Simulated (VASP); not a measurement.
**ZrS2 with r2SCAN: from relaxation to properties**

How well does r2SCAN reproduce what experiment finds for ZrS2? The cell is relaxed first, and properties follow on it. The steps: relaxing cell and atoms (r2SCAN), density, ELF and potential (r2SCAN), bands along the symmetry lines (r2SCAN), total and projected DOS (r2SCAN), zone-centre phonons (r2SCAN), volume scan with r2SCAN and fit for r2SCAN. The start is a computed cell from the Materials Project.

Program: VASP 6.6.1. Level of theory: r2SCAN; plane waves and PAW (Zr_sv, S). Results are calculated unless marked as measured.

The experiments to compare with:

For ZrS2, trigonal layered 1T (bulk crystal), “High temperature equilibrium of 3D and 2D chalcogenide perovskites” (2022, arxiv:2212.01429) quotes earlier work: lattice constant a 3.663 Å [Literature value quoted for comparison; measurement temperature not given]; lattice constant c 5.821 Å [Literature value quoted for comparison; measurement temperature not given].

“Stress-Tuned Optical Transitions in Layered 1T-MX2 (M= Hf, Zr, Sn; X= S, Se) Crystals” (2022, arxiv:2210.12074) quotes from earlier work for ZrS2, 1T octahedral layered (bulk crystal): band gap (fundamental indirect gap, quoted from earlier experiment) 1.68 eV [Literature value; other experiments cited in the same table give 1.70 and 1.78 eV.].

“Deviatoric stress-induced metallization, layer reconstruction and collapse of van der Waals bonded zirconium disulfide” (2024, pmc:11193816) reports for ZrS2, 1T trigonal (phase I), by Raman scattering, 532 nm (commercial powder at ambient conditions): Raman mode (Eg in-plane) 248.8 cm⁻¹; Raman mode (A1g out-of-plane) 332.7 cm⁻¹ [Overlaps with a broad neighbouring peak at 312.7 cm-1].

Most raw output is cut from this account.

## (1) Set-up

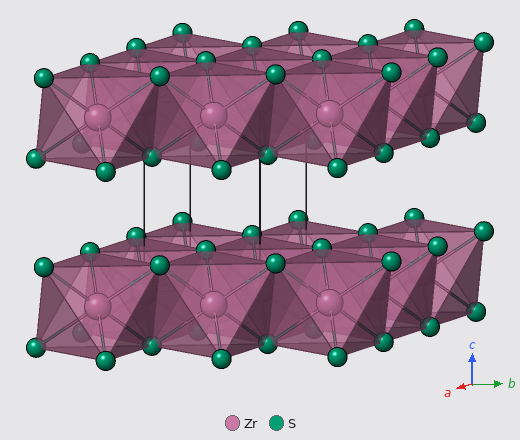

The cell as given, slightly off an axis (zirconium pink, sulfur teal). 2×2×1 cells are drawn. Some periodic images of atoms are drawn too.

Structure file:

```xyz
3
Lattice="3.6914 0.0000 0.0000 -1.8457 3.1968 0.0000 0.0000 0.0000 6.0411" Properties=species:S:1:pos:R:3 pbc="T T T"
Zr    0.0000    0.0000    0.0000
S     1.8457    1.0656    4.6038
S     0.0000    2.1312    1.4372
```

## (2) Relaxing cell and atoms (r2SCAN)

The start need not lie at this functional's minimum. ISIF = 3 frees volume, shape and positions, and EDIFFG sets the threshold on forces and stress at which the search stops. r2SCAN adds the kinetic-energy density, costs more than a GGA and is run with LASPH.

INCAR

```
SYSTEM = ZrS2
PREC = Accurate
ENCUT = 400
EDIFF = 1E-06
NELM = 100
ISMEAR = 0
SIGMA = 0.05
LREAL = .FALSE.
ALGO = Normal
METAGGA = R2SCAN
LASPH = .TRUE.
NBANDS = 18
LORBIT = 11
LWAVE = .FALSE.
LCHARG = .FALSE.
KPAR = 2
IBRION = 2
NSW = 60
ISIF = 3
EDIFFG = -0.01
```

POSCAR

```
ZrS2
1.0
    3.6913825498      0.0000000000      0.0000000000
   -1.8456912749      3.1968310632      0.0000000000
    0.0000000000      0.0000000000      6.0410770100
Zr S
1 2
Direct
    0.0000000000      0.0000000000      0.0000000000
    0.6666666700      0.3333333300      0.7620900300
    0.3333333300      0.6666666700      0.2379099700
```

KPOINTS

```
Automatic mesh
0
Gamma
6 6 3
0 0 0
```

Potentials, in the order of the species: Zr_sv and S (PBE family, release 64).

Command:

```sh
mpirun -np 2 vasp_std
```

Wall time 4.1 min (2 MPI ranks of AMD EPYC 7R43, shared host); peak memory 0.27 GiB; 8.2 min of CPU time.

The gap is read on the k-mesh alone, so it is an upper bound where the band edges lie off the mesh. The bonds form layers, held to each other by dispersion, which r2SCAN holds only at short range, so the spacing between them may come out too wide. The PAW data sets were made with PBE, which is usual practice but a small mismatch for other functionals. The run keeps the 12 symmetry operations of its start, so it cannot find a distortion of lower symmetry.

The steps of the relaxation:

```csv
step,energy less that of the first step (eV),largest force (eV/Å),pressure (GPa),volume (Å³)
1,0.0000,0.0219,-0.04,71.29
2,0.0000,0.0017,0.10,71.22
3,0.0000,0.0080,0.06,71.25
4,0.0000,0.0037,0.06,71.29
5,-0.0001,0.0093,0.09,71.40
6,0.0000,0.0340,0.08,71.64
7,-0.0001,0.0161,0.06,71.47
8,-0.0001,0.0096,0.03,71.52
9,-0.0001,0.0075,-0.08,71.69
10,-0.0001,0.0037,-0.10,71.65
11,-0.0001,0.0033,-0.03,71.59
12,-0.0001,0.0020,-0.02,71.58
```

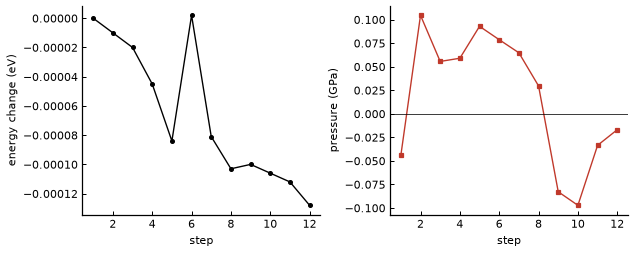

Energy and pressure along the relaxation.

```csv
"conventional cell, symmetrised",before,after,change
a (Å),3.691,3.693,+0.0 %
b (Å),3.691,3.693,+0.0 %
c (Å),6.041,6.061,+0.3 %
volume (Å³/atom),23.76,23.86,+0.4 %
```

The relaxed structure:

```xyz
3
Lattice="3.6931 0.0000 0.0000 -1.8465 3.1983 0.0000 0.0000 0.0000 6.0605" Properties=species:S:1:pos:R:3 pbc="T T T"
Zr    0.0000    0.0000    0.0000
S     1.8465    1.0661    4.6258
S     0.0000    2.1322    1.4347
```

A gap read on the k-mesh alone can miss the band edges.

Numbers from this step:

| Item | Value |
| --- | --- |
| electrons | 24 |
| bands | 18 |
| irreducible k points | 17 |
| symmetry operations | 12 |
| free energy (TOTEN) | -44.16 eV |
| Fermi energy | 4.115 eV |
| pressure | -0.01694 GPa |
| metallic | no |
| valence top at k | 0.1667, 0, 0 |
| conduction bottom at k | 0.5, 0, 0.3333 |
| least direct gap at k | 0, 0, 0 |
| SCF cycles over all ionic steps | 74 |
| gap on the k-mesh | 1.447 eV |
| least direct gap on the k-mesh | 1.969 eV |

It ends with a largest force of 0.002 eV/Å and a pressure of -0.02 GPa.

## (3) Density, ELF and potential (r2SCAN)

A single point on the relaxed cell gives a clean self-consistent state, with density, ELF and potential written out.

Changes to INCAR since step 2:

```diff
@@ -14,7 +14,5 @@
 LWAVE = .FALSE.
-LCHARG = .FALSE.
-KPAR = 2
-IBRION = 2
-NSW = 60
-ISIF = 3
-EDIFFG = -0.01
+LCHARG = .TRUE.
+ISIF = 2
+LELF = .TRUE.
+LVHAR = .TRUE.
```

POSCAR

```
ZrS2
1.0
    3.6930938219      0.0000000000      0.0000000000
   -1.8465469109      3.1983130683      0.0000000000
    0.0000000000      0.0000000000      6.0605141059
Zr S
1 2
Direct
    0.0000000000      0.0000000000      0.0000000000
    0.6666666700      0.3333333300      0.7632653342
    0.3333333300      0.6666666700      0.2367346658
```

KPOINTS is that of step 2.

Command:

```sh
mpirun -np 2 vasp_std
```

Wall time 39 s (2 MPI ranks); peak memory 0.22 GiB.

This step gave:

```
electronic steps : 14
Fermi energy     : 4.116 eV
pressure         : -0.01907 GPa
```

Valence electrons inside each PAW sphere by angular momentum. Sphere charges, by row:

```csv
atom,s (e),p (e),d (e),tot (e)
Zr1,2.164,6.024,1.366,9.554
S2,1.333,2.446,0,3.778
S3,1.333,2.446,0,3.778
```

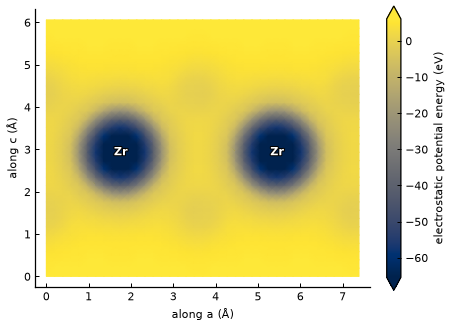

Electrostatic potential energy in the ac plane at fractional y = 0.000, with atoms of Zr within 0.2 Å of it. With pseudopotentials it is smooth inside the atoms' cores, unlike the true potential. The map starts off the cell's origin, so that atoms lie inside it.

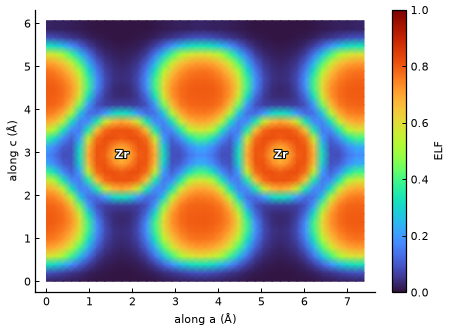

ELF in the ac plane at fractional y = 0.000, with atoms of Zr within 0.2 Å of it. It is the smooth field of the valence electrons, not physical close to the nuclei. The map starts off the cell's origin, so that atoms lie inside it.

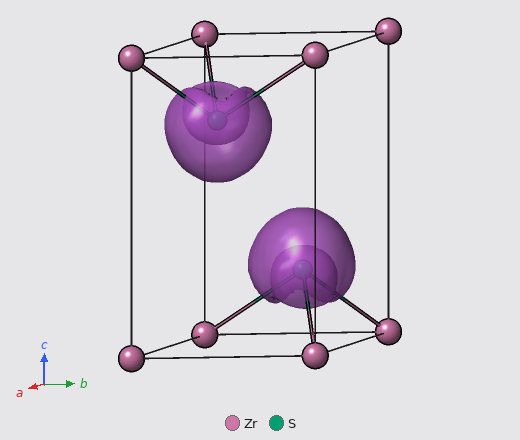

Surface of ELF = 0.83. Bonds to atoms that aren't drawn are left out.

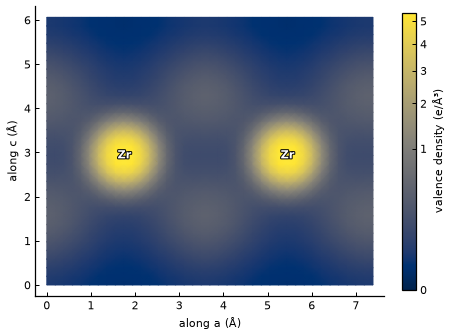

Valence density in the ac plane at fractional y = 0.000, with atoms of Zr within 0.2 Å of it. It is the smooth field of the valence electrons, not physical close to the nuclei. The map starts off the cell's origin, so that atoms lie inside it. The colour scale is stretched toward low values.

In this run the pressure is -0.02 GPa, small enough to go on.

## (4) Bands along the symmetry lines (r2SCAN)

The mesh alone shows little of the dispersion and can miss band extrema, so KPOINTS_OPT adds a path through the symmetry points after the self-consistent cycle.

INCAR

```
SYSTEM = ZrS2
PREC = Accurate
ENCUT = 400
EDIFF = 1E-06
NELM = 100
ISMEAR = 0
SIGMA = 0.05
LREAL = .FALSE.
ALGO = Normal
METAGGA = R2SCAN
LASPH = .TRUE.
NBANDS = 25
LORBIT = 11
LWAVE = .FALSE.
LCHARG = .FALSE.
KPAR = 2
```

POSCAR is that of step 3.

KPOINTS is that of step 3.

KPOINTS_OPT

```
Line mode
16
Line-mode
Reciprocal
  0.00000000   0.00000000   0.00000000 GAMMA
  0.50000000   0.00000000   0.00000000 M

  0.50000000   0.00000000   0.00000000 M
  0.33333333   0.33333333   0.00000000 K

  0.33333333   0.33333333   0.00000000 K
  0.00000000   0.00000000   0.00000000 GAMMA

  0.00000000   0.00000000   0.00000000 GAMMA
  0.00000000   0.00000000   0.50000000 A

  0.00000000   0.00000000   0.50000000 A
  0.50000000   0.00000000   0.50000000 L

  0.50000000   0.00000000   0.50000000 L
  0.33333333   0.33333333   0.50000000 H

  0.33333333   0.33333333   0.50000000 H
  0.00000000   0.00000000   0.50000000 A

  0.50000000   0.00000000   0.50000000 L
  0.50000000   0.00000000   0.00000000 M

  0.33333333   0.33333333   0.00000000 K
  0.33333333   0.33333333   0.50000000 H
```

Command:

```sh
mpirun -np 2 vasp_std
```

It took 3.5 min on 2 MPI ranks; peak memory 0.29 GiB; 7 min of CPU time.

This step gave:

```
bands                             : 25
Fermi energy                      : 4.165 eV
pressure                          : -0.02298 GPa
least gap on mesh and path        : 1.353 eV
least direct gap on mesh and path : 1.969 eV
valence top at k                  : 0.06667, 0.06667, 0
conduction bottom at k            : 0.5, 0, 0.5
```

Electronic bands along the path, in eV, zero at the valence-band top; v1 is the highest filled band, c1 the lowest empty one:

```csv
point,v4,v3,v2,v1,c1,c2,c3,c4
Γ,-2.89,-0.11,-0.11,-0.06,1.91,1.91,2.82,5.37
M,-2.55,-2.37,-1.68,-1.22,1.51,3.62,3.90,6.04
K,-3.34,-2.01,-2.01,-1.47,2.55,3.55,3.55,5.36
Γ,-2.89,-0.11,-0.11,-0.06,1.91,1.91,2.82,5.37
A,-2.86,-1.58,-0.20,-0.20,1.88,1.88,3.16,5.65
L,-2.66,-2.24,-1.03,-0.83,1.35,3.60,3.90,5.66
H,-3.09,-1.89,-1.80,-1.80,2.65,3.32,3.32,5.85
A,-2.86,-1.58,-0.20,-0.20,1.88,1.88,3.16,5.65
jump to L,-2.66,-2.24,-1.03,-0.83,1.35,3.60,3.90,5.66
M,-2.55,-2.37,-1.68,-1.22,1.51,3.62,3.90,6.04
jump to K,-3.34,-2.01,-2.01,-1.47,2.55,3.55,3.55,5.36
H,-3.09,-1.89,-1.80,-1.80,2.65,3.32,3.32,5.85
```

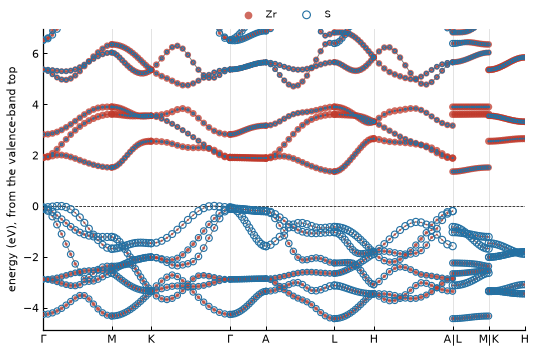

Electronic bands along the path; dots are coloured as in the legend, and their area grows with the weight.

The path lowers the gap by 0.09 eV against the mesh alone, so a band edge lies off the mesh.

The path shows an indirect gap of 1.35 eV (valence top between K and Γ, conduction bottom at L). The least direct gap is 1.97 eV.

## (5) Total and projected DOS (r2SCAN)

Here the states are counted by energy and projected on the atoms. The mesh is finer than in the run before.

Changes to INCAR since step 4:

```diff
@@ -5,3 +5,3 @@
 NELM = 100
-ISMEAR = 0
+ISMEAR = -5
 SIGMA = 0.05
@@ -16 +16,2 @@
 KPAR = 2
+NEDOS = 2001
```

POSCAR is that of step 4.

KPOINTS

```
Automatic mesh
0
Gamma
9 9 5
0 0 0
```

Command:

```sh
mpirun -np 2 vasp_std
```

It took 2 min on 2 MPI ranks; peak memory 0.32 GiB; 4.1 min of CPU time.

This step gave:

```
irreducible k points           : 50
Fermi energy                   : 3.862 eV
pressure                       : -0.06703 GPa
valence top at k               : 0.1111, 0, 0
conduction bottom at k         : 0, 0.4444, 0.4
gap on the k-mesh              : 1.391 eV
least direct gap on the k-mesh : 1.974 eV
```

The density of states has structure finer than the step of the table below, so its rows give means over 2 eV, whole bins alone (the curve runs from -12.0 to 9.01 eV). Peaks (eV: height): total -11.8: 9.33, -3.1: 6.25, -2.6: 8.33, 3.8: 7.15; S p -3.1: 2.19, -2.6: 3.22, -2.1: 2.21, -1.2: 1.84; Zr d -2.6: 1.49, 2.0: 1.85, 3.8: 5.19, 5.3: 2.44; Zr s -3.8: 0.134, 3.8: 0.120, 8.5: 0.214, 8.9: 0.193; Zr p -11.8: 0.202, -2.1: 0.0883, -1.4: 0.0837, 8.5: 0.0835.

States under -12.0 eV and over 9.0 eV are left out. The density of states by energy, zero at the valence-band top; means over each step; values in states/eV/cell:

```csv
energy (eV),total,S p,Zr d,Zr s,Zr p,S s
-6,0,0,0,0,0,0
-4,1.92,0.655,0.213,0.0500,0.0217,0.0224
-2,3.31,1.38,0.404,0.0208,0.0479,0.0271
0,0.779,0.406,0.0272,7.2e-4,0.0111,0.00357
2,1.36,0.124,0.757,0.00856,0.00255,0.00535
4,1.86,0.155,1.20,0.0123,0.00291,0.0105
6,1.83,0.243,0.941,0.00388,0.00470,0.0520
8,1.60,0.117,0.0935,0.0897,0.0387,0.0808
```

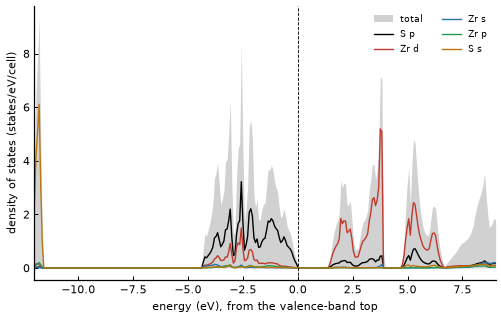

Density of states, plotted against energy.

The gap on this mesh is 1.39 eV. In the top eV of the valence band the largest shares in the PAW spheres are S p 52 %; in the lowest eV of the conduction band, Zr d 55 % and S p 9 %. The rest lies in smaller channels or between the spheres.

## (6) Zone-centre phonons (r2SCAN)

Zone-centre modes test whether the atoms sit at a minimum within this cell. IBRION = 6 takes the force constants from differences of forces between displaced cells, so the forces must be tight.

INCAR

```
SYSTEM = ZrS2
PREC = Accurate
ENCUT = 400
EDIFF = 1E-08
NELM = 100
ISMEAR = 0
SIGMA = 0.05
LREAL = .FALSE.
ALGO = Normal
METAGGA = R2SCAN
LASPH = .TRUE.
NBANDS = 18
LORBIT = 11
LWAVE = .FALSE.
LCHARG = .FALSE.
KPAR = 2
IBRION = 6
NFREE = 2
POTIM = 0.015
ISIF = 2
NSW = 1
```

POSCAR is that of step 5.

KPOINTS

```
Automatic mesh
0
Gamma
14 14 7
0 0 0
```

Command:

```sh
mpirun -np 2 vasp_std
```

Elapsed: 58 min, on 2 MPI ranks; peak memory 1.8 GiB.

The last energy, forces, stress and levels in OUTCAR belong to the last displaced cell, not to the cell of POSCAR.

This step gave:

- bands: 18
- irreducible k points: 144
- pressure of the cell: -0.06582 GPa
- largest force of the cell: 0.009228 eV/Å

Transverse limit, no LO-TO splitting. The modes at Γ (shares of kinetic energy by element, %):

```csv
mode,frequency (cm⁻¹),symmetry,Zr %,S %
1,-0.1,acoustic,59,41
2,-0.1,acoustic,59,41
3,0.0,acoustic,59,41
4,159.5,Eu,41,59
5,159.5,Eu,41,59
6,253.9,Eg,0,100
7,253.9,Eg,0,100
8,316.7,A1g,0,100
9,326.8,A2u,41,59
```

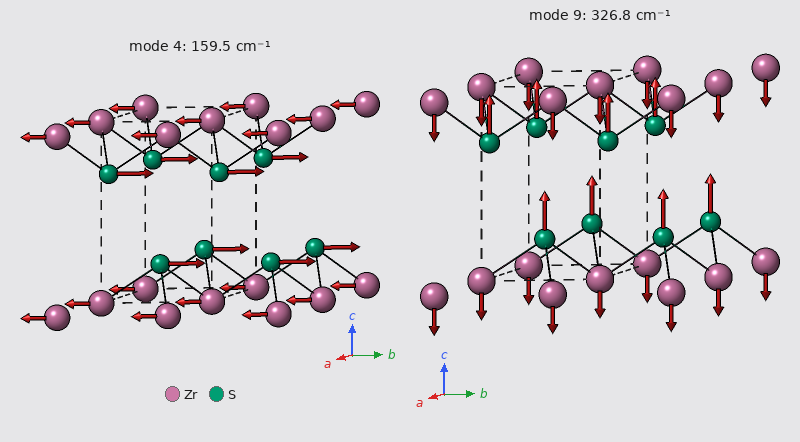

Displacement patterns of modes 4 and 9 at Γ; arrows are exaggerated. Bonds to atoms that aren't drawn are left out. 2×2×1 cells are drawn. Some periodic images of atoms are drawn too.

The three acoustic modes lie within 0.1 cm⁻¹ of zero, and all others are real. By the characters of their eigenvectors the optical modes sort into (cm⁻¹) Raman active: Eg 254, A1g 317; infrared active: Eu 160, A2u 327. With a centre of inversion no mode is active in both.

## (7) Volume scan with r2SCAN

An equation of state needs energies on both sides of the minimum, all on one mesh and cutoff.

Changes to INCAR since step 6:

```diff
@@ -3,3 +3,3 @@
 ENCUT = 400
-EDIFF = 1E-08
+EDIFF = 1E-06
 NELM = 100
@@ -16,6 +16,2 @@
 KPAR = 2
-IBRION = 6
-NFREE = 2
-POTIM = 0.015
 ISIF = 2
-NSW = 1
```

POSCAR

```
ZrS2
1.0
    3.6177034061      0.0000000000      0.0000000000
   -1.8088517030      3.1330230530      0.0000000000
    0.0000000000      0.0000000000      5.9367954298
Zr S
1 2
Direct
    0.0000000000      0.0000000000      0.0000000000
    0.6666666700      0.3333333300      0.7632653342
    0.3333333300      0.6666666700      0.2367346658
```

KPOINTS

```
Automatic mesh
0
Gamma
6 6 3
0 0 0
```

Command:

```sh
mpirun -np 2 vasp_std
```

It took 39 s on 2 MPI ranks; peak memory 0.25 GiB.

The scan keeps the cell's shape and the fractional positions fixed.

This step gave:

```
electronic steps               : 13
irreducible k points           : 17
free energy (TOTEN)            : -44.07 eV
Fermi energy                   : 4.807 eV
pressure                       : 6.540 GPa
valence top at k               : 0.1667, 0, 0
conduction bottom at k         : 0.5, 0, 0.3333
gap on the k-mesh              : 1.415 eV
least direct gap on the k-mesh : 2.006 eV
```

Force by atom:

```csv
atom,x (eV/Å),y (eV/Å),z (eV/Å),size
Zr1,0.000,0.000,0.000,0.000
S2,0.000,0.000,-0.798,0.798
S3,0.000,0.000,0.798,0.798
```

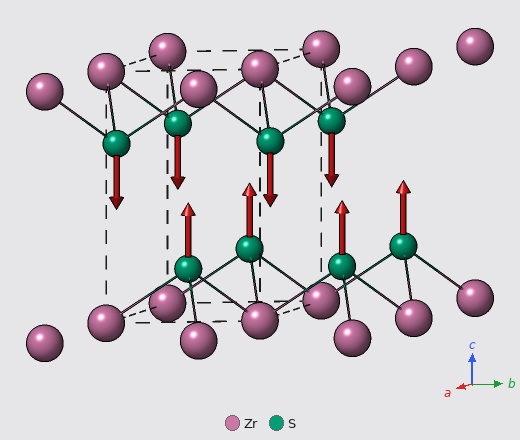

Force as arrows, the longest 0.798 eV/Å. Bonds to atoms that aren't drawn are left out. 2×2×1 cells are drawn. Some periodic images of atoms are drawn too.

The pressure here is 6.54 GPa.

## (8) Volume scan with r2SCAN (run 2)

INCAR is that of step 7.

POSCAR

```
ZrS2
1.0
    3.6431810301      0.0000000000      0.0000000000
   -1.8215905150      3.1550873226      0.0000000000
    0.0000000000      0.0000000000      5.9786052258
Zr S
1 2
Direct
    0.0000000000      0.0000000000      0.0000000000
    0.6666666700      0.3333333300      0.7632653342
    0.3333333300      0.6666666700      0.2367346658
```

KPOINTS is that of step 7.

Command:

```sh
mpirun -np 2 vasp_std
```

The job ended after 44 s (2 MPI ranks; peak memory 0.25 GiB; 84 s of CPU time).

This step gave:

* electronic steps: 15
* free energy (TOTEN): -44.12 eV
* Fermi energy: 4.517 eV
* pressure: 4.132 GPa
* gap on the k-mesh: 1.428 eV
* least direct gap on the k-mesh: 1.995 eV

Force by atom:

```csv
atom,x (eV/Å),y (eV/Å),z (eV/Å),size
Zr1,0.000,0.000,0.000,0.000
S2,0.000,0.000,-0.514,0.514
S3,0.000,0.000,0.514,0.514
```

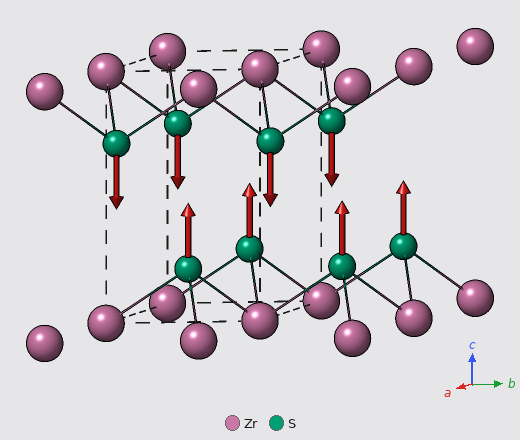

Force as arrows, the longest 0.514 eV/Å. Bonds to atoms that aren't drawn are left out. 2×2×1 cells are drawn. Some periodic images of atoms are drawn too.

The pressure falls from 6.54 to 4.13 GPa.

## (9) Volume scan with r2SCAN (run 3)

INCAR is that of step 8.

POSCAR

```
ZrS2
1.0
    3.6683072105      0.0000000000      0.0000000000
   -1.8341536052      3.1768472331      0.0000000000
    0.0000000000      0.0000000000      6.0198382890
Zr S
1 2
Direct
    0.0000000000      0.0000000000      0.0000000000
    0.6666666700      0.3333333300      0.7632653342
    0.3333333300      0.6666666700      0.2367346658
```

KPOINTS is that of step 8.

Command:

```sh
mpirun -np 2 vasp_std
```

The job ended after 43 s (2 MPI ranks; peak memory 0.25 GiB).

The pressure falls from 4.13 to 1.95 GPa.

The run ends at a pressure of 1.95 GPa, with forces up to 0.25 eV/Å.

## (10) Volume scan with r2SCAN (run 4)

INCAR is that of step 9.

POSCAR

```
ZrS2
1.0
    3.6930938219      0.0000000000      0.0000000000
   -1.8465469109      3.1983130683      0.0000000000
    0.0000000000      0.0000000000      6.0605141059
Zr S
1 2
Direct
    0.0000000000      0.0000000000      0.0000000000
    0.6666666700      0.3333333300      0.7632653342
    0.3333333300      0.6666666700      0.2367346658
```

KPOINTS is that of step 9.

Command:

```sh
mpirun -np 2 vasp_std
```

The job ended after 41 s (2 MPI ranks; peak memory 0.25 GiB).

The pressure falls from 1.95 to -0.02 GPa.

The run ends at a pressure of -0.02 GPa, with forces up to 0.0021 eV/Å.

## (11) Volume scan with r2SCAN (run 5)

INCAR is that of step 10.

POSCAR

```
ZrS2
1.0
    3.7175521097      0.0000000000      0.0000000000
   -1.8587760548      3.2194945668      0.0000000000
    0.0000000000      0.0000000000      6.1006511306
Zr S
1 2
Direct
    0.0000000000      0.0000000000      0.0000000000
    0.6666666700      0.3333333300      0.7632653342
    0.3333333300      0.6666666700      0.2367346658
```

KPOINTS is that of step 10.

Command:

```sh
mpirun -np 2 vasp_std
```

Elapsed: 39 s, on 2 MPI ranks; peak memory 0.25 GiB.

The pressure falls from -0.02 to -1.80 GPa.

The run ends at a pressure of -1.80 GPa, with forces up to 0.23 eV/Å.

(Continued in part 2 of 2.)

[Lines on the potential files, build, host, timing and source positions are cut from VASP's logs without a mark.]

[Logs are printed without paths, hosts, clocks, repeated set-up lines and the standing remarks that a program may print on its own settings, such as how far it seeks lower states.]

[Hosts, paths, dates, database ids (printed as entryN), source tags and the programs' standing remarks are cut or masked in the printed files.]

[A measured line is paired with the nearest computed mode of its activity, which favours agreement.]

[In band tables of VASP the shares of atoms and orbitals are scaled to a sum of 1 inside the atoms' spheres.]
